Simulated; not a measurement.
# The substitutional impurity Rh_Be in Be3N2 (P6_3/mmc) at charge +2

Aim: the structure, spin and electronic states of Rh_Be in Be3N2 (P6_3/mmc) with charge +2. The model is a cell of 120 host atoms with 1 Be taken out and 1 Rh put in.

Main program and level: unnamed code; plane-wave PAW DFT, PBEsol; relaxation and single points of a defect supercell at fixed charge in a uniform background.

## 1. Set-up

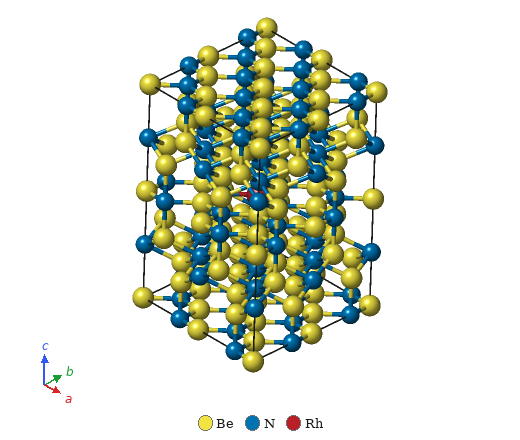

The cell as given, slightly off an axis (beryllium yellow, nitrogen blue, rhodium red). Some periodic images of atoms are drawn too.

The cell holds 120 atoms: 71 Be, 48 N and 1 Rh. Its edges and angles: a = 9.829 Å, b = 9.829 Å, c = 9.710 Å, α = 90.0°, β = 90.0°, γ = 120.0°. It derives from Be3N2 (space group P6_3/mmc). Nearest the centre at fractional (0.500, 0.500, 0.750): Rh106 at 0.00 Å, N118 at 1.64 Å, N119 at 1.64 Å, N30 at 1.64 Å, Be94 at 2.34 Å, Be97 at 2.34 Å, Be9 at 2.34 Å, Be6 at 2.34 Å. The cell carries charge +2.

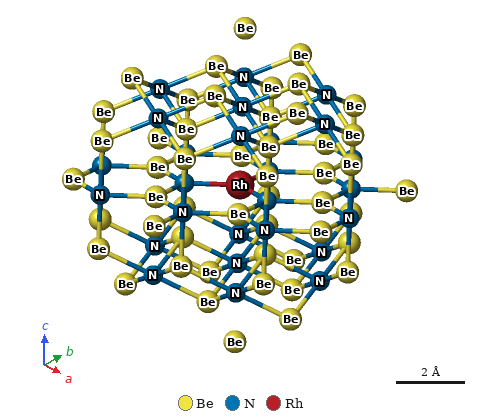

The atoms within 5 Å of the centre. Bonds to atoms that aren't drawn are left out.

Screening for the image-charge correction: ε∞ = (4.54, 4.54, 5.47), ε0 = (11.71, 11.71, 32.82), computed on the host (DFPT, PBEsol).

The cell's shortest repeat is 9.7 Å.

The total moment is held at 1 μB.

## 2. Relaxation, PBEsol

Each atom starts 0.05 Å or so off its site in a random direction: a symmetric start keeps its symmetry, and would miss off-centre moves and Jahn–Teller distortions. Forces are taken at one point at (¼, ¼, ¼). The cell holds 2 electrons fewer than the neutral one, with a uniform background that keeps it neutral on the whole. The electron count is odd, so at least one spin is unpaired; this run locks the moment at 1 μB.

qp2_M1.relax/input.yaml

```yaml
crystal:
  lattice:
    - [8.51188336, 4.91433815, 0.0]
    - [-8.51188336, 4.91433815, 0.0]
    - [0.0, 0.0, 9.71005664]
  atoms:
    - { symbol: Be, position: [0.0, 0.33333333, 0.07824696] }
    - { symbol: Be, position: [0.16666667, 0.16666667, 0.07824696] }
    - { symbol: Be, position: [0.33333333, 0.0, 0.07824696] }
    - { symbol: Be, position: [0.0, 0.16666667, 0.57824696] }
    - { symbol: Be, position: [0.16666667, 0.0, 0.57824696] }
    - { symbol: Be, position: [0.33333333, 0.33333333, 0.57824696] }
    - { symbol: Be, position: [0.0, 0.16666667, 0.92175304] }
    - { symbol: Be, position: [0.16666667, 0.0, 0.92175304] }
    - { symbol: Be, position: [0.33333333, 0.33333333, 0.92175304] }
    - { symbol: Be, position: [0.0, 0.33333333, 0.42175304] }
    - { symbol: Be, position: [0.16666667, 0.16666667, 0.42175304] }
    - { symbol: Be, position: [0.33333333, 0.0, 0.42175304] }
    - { symbol: Be, position: [0.0, 0.0, 0.25] }
    - { symbol: Be, position: [0.16666667, 0.33333333, 0.25] }
    - { symbol: Be, position: [0.33333333, 0.16666667, 0.25] }
    - { symbol: Be, position: [0.0, 0.0, 0.75] }
    - { symbol: Be, position: [0.16666667, 0.33333333, 0.75] }
    - { symbol: Be, position: [0.33333333, 0.16666667, 0.75] }
    - { symbol: "N", position: [0.0, 0.0, 0.0] }
    - { symbol: "N", position: [0.16666667, 0.33333333, 0.0] }
    - { symbol: "N", position: [0.33333333, 0.16666667, 0.0] }
    - { symbol: "N", position: [0.0, 0.0, 0.5] }
    - { symbol: "N", position: [0.16666667, 0.33333333, 0.5] }
    - { symbol: "N", position: [0.33333333, 0.16666667, 0.5] }
    - { symbol: "N", position: [0.0, 0.33333333, 0.25] }
    - { symbol: "N", position: [0.16666667, 0.16666667, 0.25] }
    - { symbol: "N", position: [0.33333333, 0.0, 0.25] }
    - { symbol: "N", position: [0.0, 0.16666667, 0.75] }
    - { symbol: "N", position: [0.16666667, 0.0, 0.75] }
    - { symbol: "N", position: [0.33333333, 0.33333333, 0.75] }
    - { symbol: Be, position: [0.0, 0.83333333, 0.07824696] }
    - { symbol: Be, position: [0.16666667, 0.66666667, 0.07824696] }
    - { symbol: Be, position: [0.33333333, 0.5, 0.07824696] }
    - { symbol: Be, position: [0.0, 0.66666667, 0.57824696] }
    - { symbol: Be, position: [0.16666667, 0.5, 0.57824696] }
    - { symbol: Be, position: [0.33333333, 0.83333333, 0.57824696] }
    - { symbol: Be, position: [0.0, 0.66666667, 0.92175304] }
    - { symbol: Be, position: [0.16666667, 0.5, 0.92175304] }
    - { symbol: Be, position: [0.33333333, 0.83333333, 0.92175304] }
    - { symbol: Be, position: [0.0, 0.83333333, 0.42175304] }
    - { symbol: Be, position: [0.16666667, 0.66666667, 0.42175304] }
    - { symbol: Be, position: [0.33333333, 0.5, 0.42175304] }
    - { symbol: Be, position: [0.0, 0.5, 0.25] }
    - { symbol: Be, position: [0.16666667, 0.83333333, 0.25] }
    - { symbol: Be, position: [0.33333333, 0.66666667, 0.25] }
    - { symbol: Be, position: [0.0, 0.5, 0.75] }
    - { symbol: Be, position: [0.16666667, 0.83333333, 0.75] }
    - { symbol: Be, position: [0.33333333, 0.66666667, 0.75] }
    - { symbol: "N", position: [0.0, 0.5, 0.0] }
    - { symbol: "N", position: [0.16666667, 0.83333333, 0.0] }
    - { symbol: "N", position: [0.33333333, 0.66666667, 0.0] }
    - { symbol: "N", position: [0.0, 0.5, 0.5] }
    - { symbol: "N", position: [0.16666667, 0.83333333, 0.5] }
    - { symbol: "N", position: [0.33333333, 0.66666667, 0.5] }
    - { symbol: "N", position: [0.0, 0.83333333, 0.25] }
    - { symbol: "N", position: [0.16666667, 0.66666667, 0.25] }
    - { symbol: "N", position: [0.33333333, 0.5, 0.25] }
    - { symbol: "N", position: [0.0, 0.66666667, 0.75] }
    - { symbol: "N", position: [0.16666667, 0.5, 0.75] }
    - { symbol: "N", position: [0.33333333, 0.83333333, 0.75] }
    - { symbol: Be, position: [0.5, 0.33333333, 0.07824696] }
    - { symbol: Be, position: [0.66666667, 0.16666667, 0.07824696] }
    - { symbol: Be, position: [0.83333333, 0.0, 0.07824696] }
    - { symbol: Be, position: [0.5, 0.16666667, 0.57824696] }
    - { symbol: Be, position: [0.66666667, 0.0, 0.57824696] }
    - { symbol: Be, position: [0.83333333, 0.33333333, 0.57824696] }
    - { symbol: Be, position: [0.5, 0.16666667, 0.92175304] }
    - { symbol: Be, position: [0.66666667, 0.0, 0.92175304] }
    - { symbol: Be, position: [0.83333333, 0.33333333, 0.92175304] }
    - { symbol: Be, position: [0.5, 0.33333333, 0.42175304] }
    - { symbol: Be, position: [0.66666667, 0.16666667, 0.42175304] }
    - { symbol: Be, position: [0.83333333, 0.0, 0.42175304] }
    - { symbol: Be, position: [0.5, 0.0, 0.25] }
    - { symbol: Be, position: [0.66666667, 0.33333333, 0.25] }
    - { symbol: Be, position: [0.83333333, 0.16666667, 0.25] }
    - { symbol: Be, position: [0.5, 0.0, 0.75] }
    - { symbol: Be, position: [0.66666667, 0.33333333, 0.75] }
    - { symbol: Be, position: [0.83333333, 0.16666667, 0.75] }
    - { symbol: "N", position: [0.5, 0.0, 0.0] }
    - { symbol: "N", position: [0.66666667, 0.33333333, 0.0] }
    - { symbol: "N", position: [0.83333333, 0.16666667, 0.0] }
    - { symbol: "N", position: [0.5, 0.0, 0.5] }
    - { symbol: "N", position: [0.66666667, 0.33333333, 0.5] }
    - { symbol: "N", position: [0.83333333, 0.16666667, 0.5] }
    - { symbol: "N", position: [0.5, 0.33333333, 0.25] }
    - { symbol: "N", position: [0.66666667, 0.16666667, 0.25] }
    - { symbol: "N", position: [0.83333333, 0.0, 0.25] }
    - { symbol: "N", position: [0.5, 0.16666667, 0.75] }
    - { symbol: "N", position: [0.66666667, 0.0, 0.75] }
    - { symbol: "N", position: [0.83333333, 0.33333333, 0.75] }
    - { symbol: Be, position: [0.5, 0.83333333, 0.07824696] }
    - { symbol: Be, position: [0.66666667, 0.66666667, 0.07824696] }
    - { symbol: Be, position: [0.83333333, 0.5, 0.07824696] }
    - { symbol: Be, position: [0.5, 0.66666667, 0.57824696] }
    - { symbol: Be, position: [0.66666667, 0.5, 0.57824696] }
    - { symbol: Be, position: [0.83333333, 0.83333333, 0.57824696] }
    - { symbol: Be, position: [0.5, 0.66666667, 0.92175304] }
    - { symbol: Be, position: [0.66666667, 0.5, 0.92175304] }
    - { symbol: Be, position: [0.83333333, 0.83333333, 0.92175304] }
    - { symbol: Be, position: [0.5, 0.83333333, 0.42175304] }
    - { symbol: Be, position: [0.66666667, 0.66666667, 0.42175304] }
    - { symbol: Be, position: [0.83333333, 0.5, 0.42175304] }
    - { symbol: Be, position: [0.5, 0.5, 0.25] }
    - { symbol: Be, position: [0.66666667, 0.83333333, 0.25] }
    - { symbol: Be, position: [0.83333333, 0.66666667, 0.25] }
    - { symbol: Rh, position: [0.5, 0.5, 0.75], spin: 1.0 }
    - { symbol: Be, position: [0.66666667, 0.83333333, 0.75] }
    - { symbol: Be, position: [0.83333333, 0.66666667, 0.75] }
    - { symbol: "N", position: [0.5, 0.5, 0.0] }
    - { symbol: "N", position: [0.66666667, 0.83333333, 0.0] }
    - { symbol: "N", position: [0.83333333, 0.66666667, 0.0] }
    - { symbol: "N", position: [0.5, 0.5, 0.5] }
    - { symbol: "N", position: [0.66666667, 0.83333333, 0.5] }
    - { symbol: "N", position: [0.83333333, 0.66666667, 0.5] }
    - { symbol: "N", position: [0.5, 0.83333333, 0.25] }
    - { symbol: "N", position: [0.66666667, 0.66666667, 0.25] }
    - { symbol: "N", position: [0.83333333, 0.5, 0.25] }
    - { symbol: "N", position: [0.5, 0.66666667, 0.75] }
    - { symbol: "N", position: [0.66666667, 0.5, 0.75] }
    - { symbol: "N", position: [0.83333333, 0.83333333, 0.75] }
  host:
    repeats: [2, 2, 1]
    atoms:
      - { symbol: Be, position: [0.0, 0.66666667, 0.07824696] }
      - { symbol: Be, position: [0.33333333, 0.33333333, 0.07824696] }
      # ... 28 more atoms of the perfect host
total_charge: 2
basis:
  ecutwfc: 420
  xc_grid: 2
hamiltonian:
  xc: pbesol
kpoints:
  mp_grid: { grid: [1, 1, 1], shift: [0.25, 0.25, 0.25] }
magnetization:
  spin_polarized: true
  initial_magnetization: 1
  spin_locking: { lock_magnetization: hard }
scf:
  occupations: { method: fixed }
  max_iter: 80
output:
  forces: true
  charged_corrections:
    epsilon: [4.54, 4.54, 5.47]
    static_epsilon: [11.71, 11.71, 32.82]
    defect_position: [0.5, 0.5, 0.75]
relax:
  f_tol: 0.02
  max_steps: 80
  random_displacement: { amplitude: 0.05, seed: 7000 }
checkpoint:
  write: "../qp2_M1.relax.run"
  compress: false
  write_wavefunctions: true
  write_every: 100000
```

The run is started by

```bash
$ dft run input.yaml --threads 8 --pin off --max-ram 22609MiB --backend cpu --events-out ev --progress --plain --runs-dir out
```

Numbers of over 12 decimals in the logs are rounded to 6 here.

Output:

```text
[... repeated set-up lines and file paths are left out, and long positions are rounded to six places ...]
Engine: dft, aarch64-unknown-linux-gnu
Pseudopotentials: kind: paw
Pseudopotential: Be, paw, valence charge 2, recommended cutoff 420 eV (normal), Be.paw
Pseudopotential: N, paw, valence charge 5, recommended cutoff 420 eV (normal), N.paw
Pseudopotential: Rh, paw, valence charge 17, recommended cutoff 420 eV (normal), Rh.paw
Functional definition: PBEsol
  exchange = pbesol_x
  correlation = pbesol_c
Crystal: 120 atoms, lattice volume = 812.349 Å³
Basis set: ecut = 420 eV, 15933 PW (Γ), exchange–correlation on 144×144×144 points (8 copies of the dense FFT grid, shifted against one another)
Bands: 319, of which v1, the nominal top of the filled ones, is band 199 counted from 1 (198 counted from 0)
Symmetry: 1 space group operations
k-points: 1
Non-local potential: Be, projectors of the file, l = 0: 2, l = 1: 2, l = 2: 1
Non-local potential: N, projectors of the file, l = 0: 2, l = 1: 2, l = 2: 1
Non-local potential: Rh, projectors of the file, l = 0: 3, l = 1: 2, l = 2: 2, l = 3: 1
PAW form: soft (Blöchl's): semilocal exchange-correlation on the pseudo side does not see the compensation charge
PAW frozen core: Be, regenerated for the run's functional, and the local potential with it (the file was generated under x = pbe(κ = 0.804, μ = 0.219515), c = pbe(β = 0.066725))
PAW frozen core: N, regenerated for the run's functional, and the local potential with it (the file was generated under x = pbe(κ = 0.804, μ = 0.219515), c = pbe(β = 0.066725))
PAW frozen core: Rh, regenerated for the run's functional, and the local potential with it (the file was generated under x = pbe(κ = 0.804, μ = 0.219515), c = pbe(β = 0.066725))
PAW one-centre angular grid: Be, 110 points (default); XC on 64 Gauss nodes
PAW one-centre angular grid: N, 110 points (default); XC on 64 Gauss nodes
PAW one-centre angular grid: Rh, 590 points (default); XC on 64 Gauss nodes
Initial density: superposition of atomic densities (chi_scale 0.1, normalization cell, long waves kept (reshape's long-wave potential 0.22 eV rms))
Starting moments: Σ|m| = 1 μB on 1 of 120 sites
Initial wavefunctions: pseudopotential atomic-orbital guess
Functional: x = pbesol(κ = 0.804, μ = 0.123457), c = pbesol(β = 0.046)
SCF iter   1: F=—  HF=-31104.778603 eV  |F-HF|=—  |Δ(HF+E_count)|=         —  Δρ=6.42e-2 (↑6.42e-2 ↓6.34e-2)  dr2=1.45e2  dr2_m=3.66e-1  M=1.000 μB ∫|m|=1.039 μB  β_m=0.30  ethr=3.10e-3  ⟨swp⟩=4.0  Hψ=2320  notcnv=0  defer=236
preconditioner: auto → Resta (q_TF=auto, 2.421 Å⁻¹)  ε∞=3.5  [insulator: Δε(μ)=1.297 eV  Ē_g=16.371 eV  n_scr=198 (ndim 8)  ℏωp=25.7 eV  f_vac=0.000  ε∞_Penn≈3.5]
spin=Collinear: Resta preconditioning applied to the charge; magnetization (m = ρ↑ − ρ↓) channel mixes plain (no charge-response kernel on spin).
SCF iter   2: F=—  HF=-31070.874474 eV  |F-HF|=—  |Δ(HF+E_count)|=    3.39e1  Δρ=3.31e-2 (↑3.28e-2 ↓3.31e-2)  dr2=3.83e1  dr2_m=2.03e-1  M=1.000 μB ∫|m|=1.033 μB  β_m=0.44  ethr=3.10e-3  ⟨swp⟩=2.0  Hψ=1048  notcnv=0  defer=236
SCF iter   3: F=—  HF=-31060.595848 eV  |F-HF|=—  |Δ(HF+E_count)|=    1.03e1  Δρ=1.31e-2 (↑1.31e-2 ↓1.28e-2)  dr2=3.43e0  dr2_m=3.54e-2  M=1.000 μB ∫|m|=1.049 μB  β_m=0.62  ethr=3.10e-3  ⟨swp⟩=2.0  Hψ=1052  notcnv=0  defer=236
SCF iter   4: F=—  HF=-31060.251654 eV  |F-HF|=—  |Δ(HF+E_count)|=   3.44e-1  Δρ=6.29e-3 (↑5.04e-3 ↓6.29e-3)  dr2=1.27e0  dr2_m=6.30e-3  M=1.000 μB ∫|m|=1.060 μB  β_m=0.55  ethr=8.64e-4  ⟨swp⟩=3.0  Hψ=812  notcnv=0  defer=237
SCF iter   5: F=—  HF=-31060.051501 eV  |F-HF|=—  |Δ(HF+E_count)|=   2.00e-1  Δρ=1.02e-3 (↑9.88e-4 ↓1.02e-3)  dr2=2.56e-2  dr2_m=8.97e-5  M=1.000 μB ∫|m|=1.071 μB  β_m=0.73  ethr=3.19e-4  ⟨swp⟩=3.0  Hψ=1060  notcnv=0  defer=237
[...]
Magnetization: 1.0000 μB (199.0000 up, 198.0000 down)
Absolute magnetization: 1.0728 μB (∫|ρ↑−ρ↓|, with the PAW one-centre terms)
Spin contamination: 0.0013 ħ² per cell (⟨S²⟩ above its minimum at these occupations)
Per-site moments (μB) at R_I (Å): [(3.383498627257457e-5, 0.682564), (-9.291616258849733e-6, 0.679144), (1.732919410191485e-5, 0.682830), [... 117 left out ...]
Free energy (F): -31066.878216 eV
Harris-Foulkes:  -31066.878216 eV  (|F-HF|=9.60e-10)
Internal energy: -31066.878216 eV  (E = F + TS)
E sigma→0 (E₀):  -31066.878216 eV
Fermi energy:    9.253747 (↑ 9.253747, ↓ 8.152367) eV
--- Per-component energies (eV) ---
  E_band       = 441.489233
  E_kinetic    = 8502.259379
  E_local      = -13043.570536  (includes V_loc(G=0)·N_el)
  E_nonlocal   = 2872.693343
  E_hartree    = 4445.160672
  E_xc         = -4519.967968
  E_vxc        = -5469.121082  (∫ρ·V_xc dr)
  E_paw        = -13486.810760  (= ΣΔE_a)
  E_vpaw       = -1311.098804  (= ΣTr[D̂ρ^β])
  E_aug_tail   = 0.005366  (compensation charges beyond the density's cutoff)
  E_ewald      = -15838.949380
  E_core_change = 2.301668  (= ΣΔE_core)
  E_smearing   = -0.000000  (= −TS)
  E_closure    = -0.000000  (closes the sum)
  E_deformation_potential = 38.031850  (in the stress; not in F)
  Σ components = -31066.878216   (vs F -31066.878216, Δ=0.00e0)
--- Forces (eV/Å), atoms counted from 1 ---
  atom   1  Be     0.00071215     0.00057778     0.00347012
  atom   2  Be    -0.00075684    -0.00047600     0.00086763
  [... 3 atoms left out ...]
  atom   6  Be     0.00012596     0.00016117     0.00072925
  [... 2 atoms left out ...]
  atom   9  Be     0.00033237     0.00086532     0.00171766
  [... 20 atoms left out ...]
  atom  30  N     -0.00259773    -0.00070392    -0.00015797
  [... 63 atoms left out ...]
  atom  94  Be    -0.00369861     0.00035372    -0.00229477
  atom  95  Be    -0.00026879    -0.00076961    -0.00192654
  [... 1 atom left out ...]
  atom  97  Be    -0.00029856    -0.00028325     0.00037761
  atom  98  Be    -0.00370892    -0.00393267     0.00007665
  [... 7 atoms left out ...]
  atom 106  Rh    -0.01197333    -0.00131260     0.00007737
  [... 11 atoms left out ...]
  atom 118  N      0.00223648    -0.00586169    -0.00108816
  atom 119  N     -0.00686874     0.00159578    -0.00021951
  [... 1 atom left out ...]
  max |Σ_I F_I| component: 1.83e-5 eV/Å
--- Charged-cell corrections in eV (Makov–Payne, q = +2.000 e, ε = [11.710, 11.710, 32.820]) ---
  F (periodic)     = -31066.878216  (uncorrected; the corrections below are reported, never added to it)
  E_corr1          = +0.497151  (monopole, q²α_M/2ε̄L, of the cell on which ε is isotropic)
  F Makov-Payne    = -31066.381065  (F + E_corr1; no measured alignment; for a localised charge, not one spread in a band: unchecked)
  no potential alignment in this run, which stands beside a crystal: run the host's input off dft write-host-input, and read the two finished runs by dft place-levels (neither reads a slab, a wire or a sheet, whose cell leaves a vacuum)
--- Band table (eV) ---
  k-point 0 ↑: bands = ["-70.8005", "-39.0100", "-38.9457", "-38.4340", [... 311 left out ...] "19.8158", "19.8353", "19.8704", "19.9103"]
  k-point 0 ↓: bands = ["-70.4514", "-38.5711", "-38.4668", "-38.2923", [... 311 left out ...] "19.8258", "19.8425", "19.8818", "19.9158"]
--- Relaxed structure (19 steps of the walk, 14 accepted, 0 SCFs on fresh bases) ---
  F+E_penalty+E_count = -31066.87821621 eV   max|allowed force component| = 1.197e-2 eV/Å
  atoms:
    - { symbol: Be, position: [0.000127, 0.331801, 0.079573] }
    - { symbol: Be, position: [0.162655, 0.162596, 0.080368] }
    [... 3 atoms left out ...]
    - { symbol: Be, position: [0.321764, 0.322368, 0.574072] }
    [... 2 atoms left out ...]
    - { symbol: Be, position: [0.321548, 0.321936, 0.925755] }
    [... 20 atoms left out ...]
    - { symbol: N, position: [0.314337, 0.316431, 0.750069] }
    [... 63 atoms left out ...]
    - { symbol: Be, position: [0.496542, 0.681086, 0.575282] }
    - { symbol: Be, position: [0.683802, 0.497409, 0.575354] }
    [... 1 atom left out ...]
    - { symbol: Be, position: [0.497520, 0.681504, 0.924192] }
    - { symbol: Be, position: [0.683513, 0.497635, 0.924106] }
    [... 7 atoms left out ...]
    - { symbol: Rh, position: [0.511475, 0.508656, 0.749802] }
    [... 11 atoms left out ...]
    - { symbol: N, position: [0.491599, 0.692982, 0.749713] }
    - { symbol: N, position: [0.697865, 0.493670, 0.749640] }
    [... 1 atom left out ...]
[key lines of the parts left out:]
SCF converged after 9 iterations
```

The job ended after 9.6 min (8 threads of Arm Neoverse V2, shared host; peak memory 3.1 GiB).

Relaxation path:

```csv
step,energy less that of the first step (eV),largest force component (eV/Å)
1,0.0000,11.3820
2,-4.9497,3.6629
3,-6.4028,0.2353
4,-6.4247,0.6215
5,-6.4585,0.6018
6,-6.5494,0.6236
7,-6.7077,0.7412
8,-6.6548,0.9527
9,-6.8046,0.1773
10,-6.8014,0.2668
11,-6.8141,0.0615
12,-6.8137,0.2468
13,-6.8184,0.0561
14,-6.8195,0.0873
15,-6.8202,0.0286
16,-6.8207,0.0233
17,-6.8122,0.1766
18,-6.8206,0.0539
19,-6.8211,0.0120
```

Relaxation steps 8, 10, 12, 17, 18 were tried and not accepted.

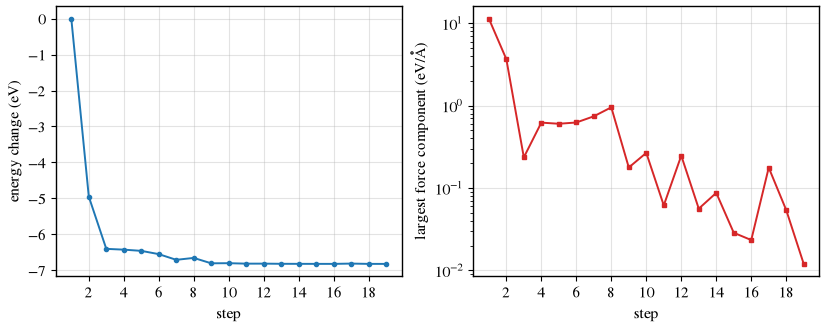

Energy and largest force along the relaxation.

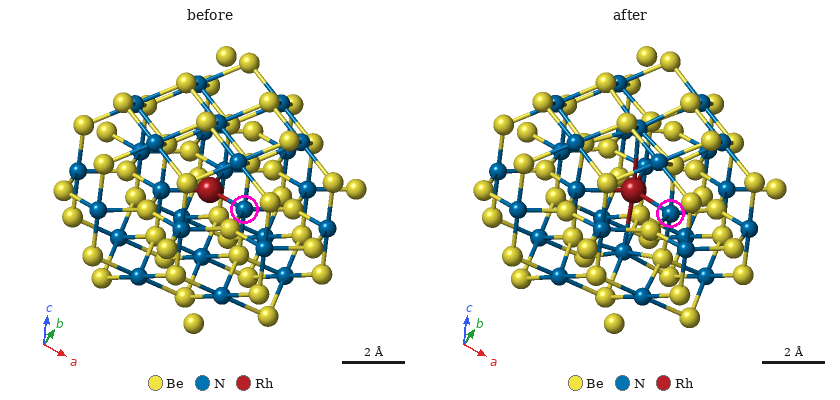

Before and after: the atoms that start within 5 Å of the centre. N119, which moves most, is ringed if it is among them. Bonds to atoms that aren't drawn are left out.

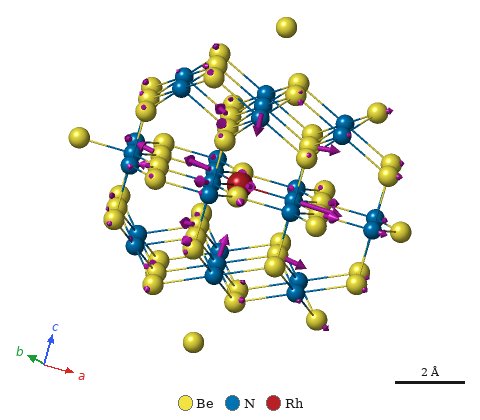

Displacements in the relaxation from the typed sites near the centre, exaggerated, the mean shift taken out; the longest in the cell stands for 0.34 Å. Bonds to atoms that aren't drawn are left out.

The atoms that moved most (Å, from the sites as typed, ahead of the random displacement, the mean shift of all atoms taken out):

```csv
atom,dx,dy,dz,length
N119,0.318,0.121,-0.002,0.340
N118,-0.297,0.087,-0.001,0.309
N112,0.006,0.011,0.188,0.188
N109,0.006,0.013,-0.187,0.187
Be95,0.167,0.070,-0.027,0.183
N30,-0.019,-0.178,0.002,0.179
Be98,0.162,0.070,0.024,0.178
Be94,-0.153,0.053,-0.027,0.164
```

The largest force component ends at 0.0120 eV/Å, within the tolerance of 0.02 eV/Å. The energy fell by 6.82 eV, counted from the randomly displaced start.

Neighbours of Rh106 at the end:

```csv
atom,distance (Å)
N119,1.910
N30,1.914
N118,1.917
N112,2.241
N109,2.243
Be98,2.433
Be95,2.437
Be97,2.451
Be94,2.452
```

(Part 1 of 2 ends here.)

[Logs are printed without paths, hosts, clocks, repeated set-up lines and the standing remarks that a program may print on its own settings, such as how far it seeks lower states.]

[Hosts, paths, dates, database ids (printed as entryN), source tags and the programs' standing remarks are cut or masked in the printed files.]

[A defect's name tells the site on which it was built; relaxed atoms can leave that site.]

[For some hosts the program warned that the k-mesh of the response run may be too coarse for force constants and the static dielectric constant; such warnings are not shown here.]
